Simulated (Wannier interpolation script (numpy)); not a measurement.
# Spin Hall conductivity of AgAu

AgAu (space group R3̄m, No. 166), a = 2.915 Å and c = 14.192 Å. The sum runs over 48 × 48 × 48 k-points of a Wannier model, built from a PBEsol run with spin–orbit coupling in Quantum ESPRESSO on 6 × 6 × 6 points, with Fermi occupations at 100 K. Here σ^z_xy means spin along z carried along x by a field along y, in units of (ħ/e) S/cm; papers that use ħ/2e print twice the number. Here x lies along a and z along c.

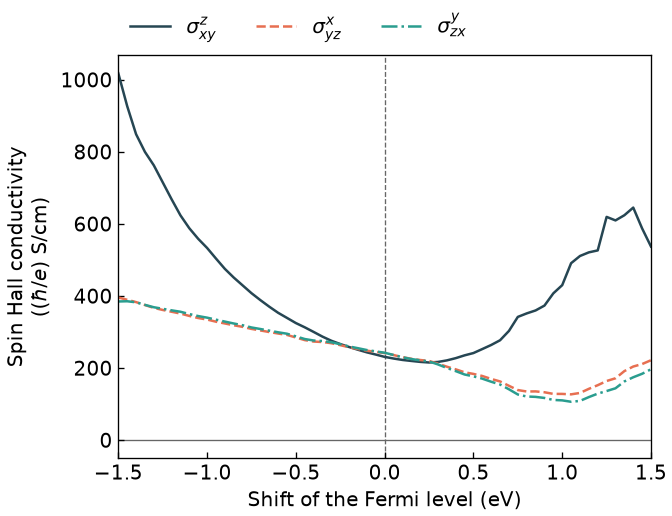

The component σ^z_xy of the neutral crystal, at zero shift, is 231 (ħ/e) S/cm. Within 0.1 eV to either side it stays between 223 and 244 (ħ/e) S/cm. σ^z_xy keeps its sign over the range shown. σ^z_xy lies farthest from zero at −1.50 eV, the edge of the range, with 1020 (ħ/e) S/cm. The unnamed code, with its own potentials, gives 236 (ħ/e) S/cm for the same cell (σ^z_xy). Small kinks in the curve can come from the finite mesh. The other components shown are σ^x_yz = 242 and σ^y_zx = 242 (ħ/e) S/cm at the Fermi level. Moving along the axis means filling or emptying the same bands, so it only hints at what an alloy would do. Impurity scattering (skew scattering, side jump) isn't included. The structure is taken as given: this run doesn't tell whether it is the form that the compound takes at room conditions.

Values given without a source come from calculations.

Wall times in the study that this comes from, which may hold more runs than are used here (PBEsol, spin-orbit, AgAu, 2 atoms, cutoff 1142.9 eV), on shared hosts:

| program | run | k-mesh | hardware | wall time |
| --- | --- | --- | --- | --- |
| Quantum ESPRESSO's pw.x | SCF | 10×10×10 | 2 MPI ranks of Arm Neoverse N1 | 20 min |
| Quantum ESPRESSO's pw.x | states at fixed density | 6×6×6 | 2 MPI ranks of Arm Neoverse N1 | 42 min |
| Wannier interpolation script | sums over meshes up to 48×48×48 | 6×6×6 | 2 threads of Arm Neoverse N1 | 94 s |

Each time is that of one step. Some steps read the files of earlier runs, which need not all be listed here.
